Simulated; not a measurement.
# Neighbours in TiZn, shell by shell

TiZn (space group Pm3̄m, No. 221), a = 3.063 Å. Cell and atoms were relaxed with LDA.

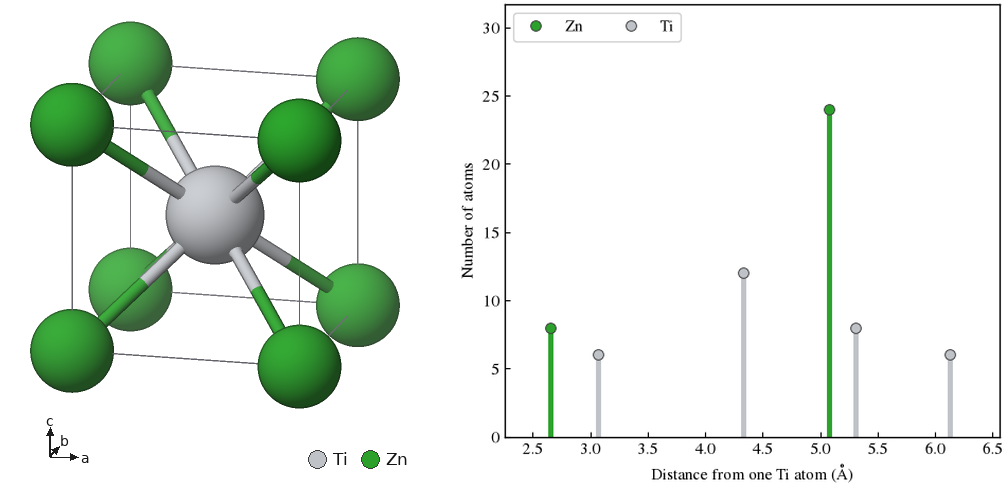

Counting outward from one Ti, the atoms come in shells: 8 Zn at 2.65 Å, 6 Ti at 3.06 Å, 12 Ti at 4.33 Å and 24 Zn at 5.08 Å. These are the distances at which a pair distribution function of the crystal peaks. The nearest other Ti atoms lie 3.06 Å away, 1.15 times as far as the first shell.

| distance (Å) | element | atoms |
| --- | --- | --- |
| 2.653 | Zn | 8 |
| 3.063 | Ti | 6 |
| 4.332 | Ti | 12 |
| 5.080 | Zn | 24 |
| 5.306 | Ti | 8 |
| 6.127 | Ti | 6 |

The run says nothing on whether this crystal structure is the stable one.

Cost of the run (cell relaxation, LDA, TiZn, 2 atoms, k-mesh 12×12×12, cutoff 420 eV): 4 s of wall time on 1 thread of AMD EPYC 9R45 (Zen 5), shared host.
